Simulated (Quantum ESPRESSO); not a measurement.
**ZnO (zincite): band edges against volume**

How do the gap and the masses of ZnO (zincite) follow its volume? The cell was relaxed beforehand at this level; its volume lies 0.9 % under that of the starting entry.

Calculated with Quantum ESPRESSO 7.5; DFT PBEsol, scalar-relativistic, plane waves, GBRV ultrasoft pseudopotentials.

### Step 1. The structure

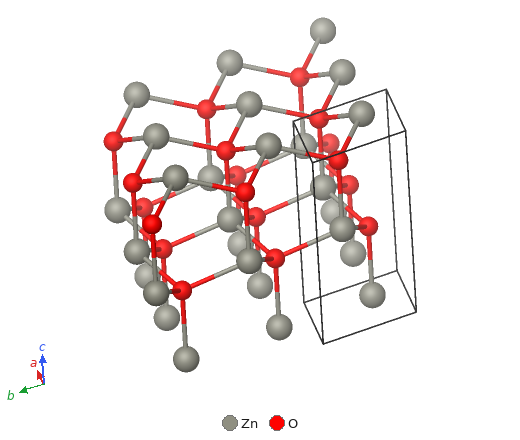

The starting structure, seen from a free direction (zinc grey, oxygen red). 3×3×1 cells are drawn. Some periodic images of atoms are drawn too.

### Step 2. Ground state

The ground state of the cell from which the strained cells are made.

The input, scf.in:

```
 &control
    calculation='scf',
    prefix='x',
    outdir='./tmp',
    pseudo_dir='./pseudo',
    tprnfor=.true.,
    tstress=.true.,
 /
 &system
    ibrav=0,
    nat=4,
    ntyp=2,
    ecutwfc=45.0,
    ecutrho=270.0,
    occupations='fixed',
    nbnd=28,
 /
 &electrons
    conv_thr=1.0d-12,
    mixing_beta=0.7,
    electron_maxstep=100,
 /
ATOMIC_SPECIES
 Zn     65.3800  Zn.upf
 O      15.9990  O.upf
CELL_PARAMETERS angstrom
     3.230846778    0.000000000    0.000000000
    -1.615423389    2.797995385    0.000000000
     0.000000000    0.000000000    5.215801583
ATOMIC_POSITIONS crystal
 Zn     0.333333333   0.666666667   0.500039967
 Zn     0.666666667   0.333333333   0.000039967
 O      0.666666667   0.333333333   0.378970033
 O      0.333333333   0.666666667   0.878970033
K_POINTS automatic
 9 9 4 0 0 0
```

Command:

```
OMP_NUM_THREADS=1 mpirun -n 4 pw.x -nk 4 -in scf.in > scf.out
```

The program printed:

```text
Program PWSCF v.7.5

     This program is part of the open-source Quantum ESPRESSO suite
     for quantum simulation of materials; please cite
         "P. Giannozzi et al., J. Phys.:Condens. Matter 21 395502 (2009);
         "P. Giannozzi et al., J. Phys.:Condens. Matter 29 465901 (2017);
         "P. Giannozzi et al., J. Chem. Phys. 152 154105 (2020);
     in publications or presentations arising from this work. More details at

     Message from routine setup:
[...]
SCF correction compared to forces is large: reduce conv_thr to get better values

     Computing stress (Cartesian axis) and pressure

          total   stress  (Ry/bohr**3)                   (kbar)     P=        0.31
   0.00000267  -0.00000000   0.00000000            0.39       -0.00        0.00
  -0.00000000   0.00000267   0.00000000           -0.00        0.39        0.00
   0.00000000   0.00000000   0.00000100            0.00        0.00        0.15

     Writing all to output data dir ./tmp/x.save/ :
     XML data file, charge density, pseudopotentials, collected wavefunctions

   JOB DONE.
[key lines of the parts left out:]
!    total energy              =    -987.07321542 Ry
convergence has been achieved in  13 iterations
```

The job ended after 12 s (4 MPI ranks of Arm Neoverse V1, shared host; peak memory 0.08 GiB; 49 s of CPU time).

A gap read on the k-mesh alone can miss the band edges.

This step gave:

```yaml
free_energy: -13429.8153 eV
energy_per_atom: -3357.4538 eV
volume_per_atom: 11.79 Å³
pressure: 0.031 GPa
gap_on_the_ground_state_mesh: 0.7216 eV
```

At this level the gap is 0.72 eV on the k-mesh of the self-consistent run, which can miss the band edges.

### Step 3. Cell, V/V0 = 1

The geometry is relaxed under the constraints or the target pressure that the input names.

The unstrained member of the series.

relax.in, as its differences from scf.in of step 2:

```diff
@@ -1,3 +1,3 @@
  &control
-    calculation='scf',
+    calculation='vc-relax',
     prefix='x',
@@ -7,2 +7,5 @@
     tstress=.true.,
+    forc_conv_thr=1.5d-04,
+    etot_conv_thr=1.0d-06,
+    nstep=40,
  /
@@ -14,9 +17,16 @@
     ecutrho=270.0,
-    occupations='fixed',
-    nbnd=28,
+    occupations='smearing',
+    smearing='gaussian',
+    degauss=0.001,
  /
  &electrons
-    conv_thr=1.0d-12,
+    conv_thr=1.0d-10,
     mixing_beta=0.7,
     electron_maxstep=100,
+ /
+ &ions
+ /
+ &cell
+    press_conv_thr=0.1,
+    cell_dofree='shape',
  /
```

Command:

```
OMP_NUM_THREADS=1 mpirun -n 4 pw.x -nk 4 -in relax.in > relax.out
```

The program printed:

```text
[banner, memory and clock lines left out]
Program PWSCF v.7.5

     Message from routine setup:
     using ibrav=0 with symmetry is DISCOURAGED, use correct ibrav instead

     G-vector sticks info

     bravais-lattice index     =            0
     lattice parameter (alat)  =       6.1054  a.u.
     unit-cell volume          =     318.1860 (a.u.)^3
     number of atoms/cell      =            4
     number of atomic types    =            2
[...]
atom    4 type  2   force =     0.00000000    0.00000000    0.00002494

     Total force =     0.000050     Total SCF correction =     0.000000

     Computing stress (Cartesian axis) and pressure

          total   stress  (Ry/bohr**3)                   (kbar)     P=        0.32
[...]
0.00000000   0.00000234   0.00000000            0.00        0.34        0.00
  -0.00000000  -0.00000000   0.00000187           -0.00       -0.00        0.27

     XML data file, charge density, pseudopotentials, collected wavefunctions
[key lines of the parts left out:]
!    total energy              =    -987.07321534 Ry
the Fermi energy is     9.3094 ev
convergence has been achieved in  11 iterations
```

Elapsed: 32 s, on 4 MPI ranks; peak memory 0.09 GiB.

Little changed from the start: no atom moved by 0.005 Å and no cell edge by 0.1 %.

The pressure is 0.03 GPa.

### Step 4. Band edges, V/V0 = 1

Central differences along 13 directions give the curvature at each extremum. Two step lengths are used, which the caption names.

The input, bands.in:

```
 &control
  verbosity = 'high'
    calculation='bands',
    prefix='x',
    outdir='./tmp',
    pseudo_dir='./pseudo',
 /
 &system
  nbnd = 36
    ibrav=0,
    nat=4,
    ntyp=2,
    ecutwfc=45.0,
    ecutrho=270.0,
    occupations='smearing',
    smearing='gaussian',
    degauss=0.001,
 /
 &electrons
  diago_full_acc = .true.
  diago_thr_init = 1.0d-9
    conv_thr=1.0d-10,
    mixing_beta=0.7,
    electron_maxstep=100,
 /
  ATOMIC_SPECIES
 Zn     65.3800  Zn.upf
 O      15.9990  O.upf
CELL_PARAMETERS angstrom
     3.230941590    0.000000000    0.000000000
    -1.615470795    2.798077495    0.000000000
     0.000000000    0.000000000    5.215495471
ATOMIC_POSITIONS crystal
 Zn     0.333333333   0.666666667   0.500037408
 Zn     0.666666667   0.333333333   0.000037408
 O      0.666666667   0.333333333   0.378972592
 O      0.333333333   0.666666667   0.878972592
K_POINTS crystal
 106
   0.000000000  0.000000000  0.000000000 1
   0.004113763 -0.002056881  0.000000000 1
   0.000000000  0.003562623  0.000000000 1
   0.000000000  0.000000000  0.006640575 1
   0.002908869  0.001064720  0.000000000 1
   0.002908869 -0.003973590  0.000000000 1
   0.002908869 -0.001454435  0.004695596 1
   0.002908869 -0.001454435 -0.004695596 1
      [... 98 more points cut here ...]
```

Command:

```
OMP_NUM_THREADS=1 mpirun -n 4 pw.x -nk 4 -in bands.in > bands.out
```

The program printed:

```text
[banner, memory and clock lines left out]
Program PWSCF v.7.5

     Atomic positions and unit cell read from directory:
     ./tmp/x.save/

     G-vector sticks info

     bravais-lattice index     =            0
     lattice parameter (alat)  =       6.1054  a.u.
     unit-cell volume          =     318.1860 (a.u.)^3
     number of atoms/cell      =            4
     number of atomic types    =            2
     number of electrons       =        52.00
     number of Kohn-Sham states=           36
     kinetic-energy cutoff     =      45.0000  Ry
[...]
22.9667  22.9692  25.2295  26.9348

          k =-0.0000-0.0000 0.0041 (  1653 PWs)   bands (ev):

  -114.2936-114.2906 -68.6531 -68.6491 -68.6486 -68.6484 -68.6457 -68.6454
[...]
22.9673  22.9688  25.2302  26.9368

     [... levels at further points cut ...]
          k = 0.0089-0.0089-0.0089 (  1650 PWs)   bands (ev):

  -114.2936-114.2906 -68.6531 -68.6491 -68.6486 -68.6484 -68.6457 -68.6454
[...]
4.2554   4.2557   4.4725   4.4728   4.7526   8.0036   8.0075   8.7182
     8.8068   8.8203   9.5683  14.0081  16.9338  21.6751  21.6920  22.7227
    22.9568  22.9681  25.2345  26.9254

     XML data file, pseudopotentials, collected wavefunctions
```

Wall time 15 s (4 MPI ranks); peak memory 0.1 GiB; 60 s of CPU time.

Principal masses from central differences at 0.008 and 0.03 1/Å; none where several bands meet, where no mass tensor could be fitted or where the gap at the point is too small for a parabola; 0.04 and 0.08 1/Å away from Γ, extrapolated to zero step, since the plane-wave count jumps with k. Band extrema:

| band | point | k1 | k2 | k3 | valleys in the zone | degeneracy | E - E_VBM (eV) | direct gap there (eV) | m1 (m_e) | m2 (m_e) | m3 (m_e) | DOS mass of one valley (m_e) | conductivity mass (m_e) | non-parabolicity (1/eV) |
| --- | --- | --- | --- | --- | --- | --- | --- | --- | --- | --- | --- | --- | --- | --- |
| conduction | Γ | 0 | 0 | 0 | 1 | 1 | 0.722 | 0.722 | 0.134 | 0.134 | 0.137 | 0.135 | 0.135 | - |
| valence | Γ | 0 | 0 | 0 | 1 | 2 | 0 | 0.722 | - | - | - | - | - | - |

The gap is 0.722 eV.

### Step 5. Cell, V/V0 = 0.98

The volume is imposed; shape and ions relax where symmetry leaves them free.

The cell differs from the one that the last finished run ended in (a 3.231 → 3.209 Å, b 3.231 → 3.209 Å, c 5.215 → 5.181 Å).

Changes to relax.in since step 3:

```diff
@@ -36,5 +36,5 @@
 CELL_PARAMETERS angstrom
-     3.230846778    0.000000000    0.000000000
-    -1.615423389    2.797995385    0.000000000
-     0.000000000    0.000000000    5.215801583
+     3.209162589    0.000000000    0.000000000
+    -1.604581294    2.779216327    0.000000000
+     0.000000000    0.000000000    5.180795148
 ATOMIC_POSITIONS crystal
```

Command:

```
OMP_NUM_THREADS=1 mpirun -n 4 pw.x -nk 4 -in relax.in > relax.out
```

The program printed:

```text
[banner, memory and clock lines left out]
Program PWSCF v.7.5

     Message from routine setup:
     using ibrav=0 with symmetry is DISCOURAGED, use correct ibrav instead

     G-vector sticks info

     bravais-lattice index     =            0
     lattice parameter (alat)  =       6.0644  a.u.
     unit-cell volume          =     311.8222 (a.u.)^3
     number of atoms/cell      =            4
     number of atomic types    =            2
[...]
atom    4 type  2   force =    -0.00000000   -0.00000000    0.00002527

     Total force =     0.000051     Total SCF correction =     0.000000

     Computing stress (Cartesian axis) and pressure

          total   stress  (Ry/bohr**3)                   (kbar)     P=       31.44
[...]
-0.00000000   0.00021381   0.00000000           -0.00       31.45        0.00
  -0.00000000  -0.00000000   0.00021354           -0.00       -0.00       31.41

     XML data file, charge density, pseudopotentials, collected wavefunctions
[key lines of the parts left out:]
!    total energy              =    -987.07224991 Ry
the Fermi energy is     9.7444 ev
convergence has been achieved in  11 iterations
```

The job ended after 25 s (4 MPI ranks; peak memory 0.37 GiB; 1.7 min of CPU time).

Little changed from the start: no atom moved by 0.005 Å and no cell edge by 0.1 %.

The pressure is 3.14 GPa.

### Step 6. Band edges, V/V0 = 0.98

The input, bands.in:

```
 &control
  verbosity = 'high'
    calculation='bands',
    prefix='x',
    outdir='./tmp',
    pseudo_dir='./pseudo',
 /
 &system
  nbnd = 36
    ibrav=0,
    nat=4,
    ntyp=2,
    ecutwfc=45.0,
    ecutrho=270.0,
    occupations='smearing',
    smearing='gaussian',
    degauss=0.001,
 /
 &electrons
  diago_full_acc = .true.
  diago_thr_init = 1.0d-9
    conv_thr=1.0d-10,
    mixing_beta=0.7,
    electron_maxstep=100,
 /
  ATOMIC_SPECIES
 Zn     65.3800  Zn.upf
 O      15.9990  O.upf
CELL_PARAMETERS angstrom
     3.209313723    0.000000000    0.000000000
    -1.604656861    2.779347213    0.000000000
     0.000000000    0.000000000    5.180307207
ATOMIC_POSITIONS crystal
 Zn     0.333333333   0.666666667   0.500045694
 Zn     0.666666667   0.333333333   0.000045694
 O      0.666666667   0.333333333   0.378964306
 O      0.333333333   0.666666667   0.878964306
K_POINTS crystal
 106
   0.000000000  0.000000000  0.000000000 1
   0.004086225 -0.002043113  0.000000000 1
   0.000000000  0.003538775  0.000000000 1
   0.000000000  0.000000000  0.006595772 1
   0.002889398  0.001057593  0.000000000 1
   0.002889398 -0.003946990  0.000000000 1
   0.002889398 -0.001444699  0.004663915 1
   0.002889398 -0.001444699 -0.004663915 1
      [... 98 more points cut here ...]
```

Command:

```
OMP_NUM_THREADS=1 mpirun -n 4 pw.x -nk 4 -in bands.in > bands.out
```

The program printed:

```text
[banner, memory and clock lines left out]
Program PWSCF v.7.5

     Atomic positions and unit cell read from directory:
     ./tmp/x.save/

     G-vector sticks info

     bravais-lattice index     =            0
     lattice parameter (alat)  =       6.0644  a.u.
     unit-cell volume          =     311.8222 (a.u.)^3
     number of atoms/cell      =            4
     number of atomic types    =            2
     number of electrons       =        52.00
     number of Kohn-Sham states=           36
     kinetic-energy cutoff     =      45.0000  Ry
[...]
23.4454  23.4488  25.6773  27.4061

          k =-0.0000-0.0000 0.0041 (  1617 PWs)   bands (ev):

  -113.9814-113.9767 -68.3420 -68.3374 -68.3371 -68.3363 -68.3327 -68.3323
[...]
23.4459  23.4484  25.6780  27.4081

     [... levels at further points cut ...]
          k = 0.0088-0.0088-0.0088 (  1615 PWs)   bands (ev):

  -113.9814-113.9767 -68.3420 -68.3374 -68.3370 -68.3363 -68.3327 -68.3323
[...]
4.5567   4.5572   4.7842   4.7845   5.0716   8.3230   8.3276   9.0565
     9.1511   9.1646   9.9402  14.4246  17.3446  22.1212  22.1373  23.1848
    23.4363  23.4469  25.6824  27.3976

     XML data file, pseudopotentials, collected wavefunctions
```

The job ended after 11 s (4 MPI ranks; peak memory 0.37 GiB; 45 s of CPU time).

Principal masses from central differences at 0.008 and 0.03 1/Å; none where several bands meet, where no mass tensor could be fitted or where the gap at the point is too small for a parabola; 0.04 and 0.08 1/Å away from Γ, extrapolated to zero step, since the plane-wave count jumps with k. Band extrema:

| band | point | k1 | k2 | k3 | valleys in the zone | degeneracy | E - E_VBM (eV) | direct gap there (eV) | m1 (m_e) | m2 (m_e) | m3 (m_e) | DOS mass of one valley (m_e) | conductivity mass (m_e) | non-parabolicity (1/eV) |
| --- | --- | --- | --- | --- | --- | --- | --- | --- | --- | --- | --- | --- | --- | --- |
| conduction | Γ | 0 | 0 | 0 | 1 | 1 | 0.7504 | 0.7504 | 0.14 | 0.14 | 0.142 | 0.14 | 0.14 | - |
| valence | Γ | 0 | 0 | 0 | 1 | 2 | 0 | 0.7504 | - | - | - | - | - | - |

The gap is 0.750 eV, +28 meV against the first member of the series.

### Step 7. Cell, V/V0 = 1.02

The cell differs from the one that the last finished run ended in (a 3.209 → 3.252 Å, b 3.209 → 3.252 Å, c 5.180 → 5.250 Å).

Changes to relax.in since step 5:

```diff
@@ -36,5 +36,5 @@
 CELL_PARAMETERS angstrom
-     3.209162589    0.000000000    0.000000000
-    -1.604581294    2.779216327    0.000000000
-     0.000000000    0.000000000    5.180795148
+     3.252243737    0.000000000    0.000000000
+    -1.626121869    2.816525696    0.000000000
+     0.000000000    0.000000000    5.250344322
 ATOMIC_POSITIONS crystal
```

Command:

```
OMP_NUM_THREADS=1 mpirun -n 4 pw.x -nk 4 -in relax.in > relax.out
```

The program printed:

```text
[banner, memory and clock lines left out]
Program PWSCF v.7.5

     Message from routine setup:
     using ibrav=0 with symmetry is DISCOURAGED, use correct ibrav instead

     G-vector sticks info

     bravais-lattice index     =            0
     lattice parameter (alat)  =       6.1458  a.u.
     unit-cell volume          =     324.5497 (a.u.)^3
     number of atoms/cell      =            4
     number of atomic types    =            2
[...]
Total force =     0.000083     Total SCF correction =     0.000000

     Computing stress (Cartesian axis) and pressure

          total   stress  (Ry/bohr**3)                   (kbar)     P=      -27.61
  -0.00018746  -0.00000000  -0.00000000          -27.58       -0.00       -0.00
  -0.00000000  -0.00018746  -0.00000000           -0.00      -27.58       -0.00
  -0.00000000  -0.00000000  -0.00018808           -0.00       -0.00      -27.67

     XML data file, charge density, pseudopotentials, collected wavefunctions
[key lines of the parts left out:]
!    total energy              =    -987.07289261 Ry
the Fermi energy is     8.8902 ev
convergence has been achieved in  10 iterations
```

Wall time 22 s (4 MPI ranks); peak memory 0.39 GiB.

Little changed from the start: no atom moved by 0.005 Å and no cell edge by 0.1 %.

The pressure is -2.76 GPa.

### Step 8. Band edges, V/V0 = 1.02

The input, bands.in:

```
 &control
  verbosity = 'high'
    calculation='bands',
    prefix='x',
    outdir='./tmp',
    pseudo_dir='./pseudo',
 /
 &system
  nbnd = 36
    ibrav=0,
    nat=4,
    ntyp=2,
    ecutwfc=45.0,
    ecutrho=270.0,
    occupations='smearing',
    smearing='gaussian',
    degauss=0.001,
 /
 &electrons
  diago_full_acc = .true.
  diago_thr_init = 1.0d-9
    conv_thr=1.0d-10,
    mixing_beta=0.7,
    electron_maxstep=100,
 /
  ATOMIC_SPECIES
 Zn     65.3800  Zn.upf
 O      15.9990  O.upf
CELL_PARAMETERS angstrom
     3.252243737    0.000000000    0.000000000
    -1.626121869    2.816525696    0.000000000
     0.000000000    0.000000000    5.250344322
ATOMIC_POSITIONS crystal
 Zn     0.333333333   0.666666667   0.500039967
 Zn     0.666666667   0.333333333   0.000039967
 O      0.666666667   0.333333333   0.378970033
 O      0.333333333   0.666666667   0.878970033
K_POINTS crystal
 106
   0.000000000  0.000000000  0.000000000 1
   0.004140885 -0.002070443  0.000000000 1
   0.000000000  0.003586112  0.000000000 1
   0.000000000  0.000000000  0.006684946 1
   0.002928048  0.001071740  0.000000000 1
   0.002928048 -0.003999788  0.000000000 1
   0.002928048 -0.001464024  0.004726971 1
   0.002928048 -0.001464024 -0.004726971 1
      [... 98 more points cut here ...]
```

Command:

```
OMP_NUM_THREADS=1 mpirun -n 4 pw.x -nk 4 -in bands.in > bands.out
```

The program printed:

```text
[banner, memory and clock lines left out]
Program PWSCF v.7.5

     Atomic positions and unit cell read from directory:
     ./tmp/x.save/

     Message from routine setup:
     using ibrav=0 with symmetry is DISCOURAGED, use correct ibrav instead

     G-vector sticks info

     bravais-lattice index     =            0
     lattice parameter (alat)  =       6.1458  a.u.
     unit-cell volume          =     324.5497 (a.u.)^3
     number of atoms/cell      =            4
     number of atomic types    =            2
     number of electrons       =        52.00
[...]
22.5055  22.5069  24.7996  26.4807

          k = 0.0000 0.0000 0.0041 (  1695 PWs)   bands (ev):

  -114.5948-114.5945 -68.9537 -68.9512 -68.9491 -68.9491 -68.9487 -68.9487
[...]
22.5063  22.5063  24.8002  26.4828

     [... levels at further points cut ...]
          k = 0.0090-0.0090-0.0090 (  1692 PWs)   bands (ev):

  -114.5948-114.5945 -68.9537 -68.9512 -68.9491 -68.9491 -68.9487 -68.9487
[...]
3.9639   3.9641   4.1712   4.1717   4.4452   7.6980   7.7009   8.3939
     8.4771   8.4906   9.2112  13.6080  16.5384  21.2451  21.2635  22.2757
    22.4944  22.5070  24.8045  26.4697

     XML data file, pseudopotentials, collected wavefunctions
```

Wall time 16 s (4 MPI ranks); peak memory 0.39 GiB.

Principal masses from central differences at 0.008 and 0.03 1/Å; none where several bands meet, where no mass tensor could be fitted or where the gap at the point is too small for a parabola; 0.04 and 0.08 1/Å away from Γ, extrapolated to zero step, since the plane-wave count jumps with k. Band extrema:

| band | point | k1 | k2 | k3 | valleys in the zone | degeneracy | E - E_VBM (eV) | direct gap there (eV) | m1 (m_e) | m2 (m_e) | m3 (m_e) | DOS mass of one valley (m_e) | conductivity mass (m_e) | non-parabolicity (1/eV) |
| --- | --- | --- | --- | --- | --- | --- | --- | --- | --- | --- | --- | --- | --- | --- |
| conduction | Γ | 0 | 0 | 0 | 1 | 1 | 0.6937 | 0.6937 | 0.129 | 0.129 | 0.132 | 0.13 | 0.13 | - |
| valence | Γ | 0 | 0 | 0 | 1 | 2 | 0 | 0.6937 | - | - | - | - | - | - |

The gap is 0.694 eV, -28 meV against the first member of the series.

(Continued in part 2 of 3.)

[Launcher and loader lines and one remark on files are left out of these logs.]

[Logs are printed without paths, hosts, clocks, repeated set-up lines and the standing remarks that a program may print on its own settings, such as how far it seeks lower states.]

[Hosts, paths, dates, database ids (printed as entryN), source tags and the programs' standing remarks are cut or masked in the printed files.]
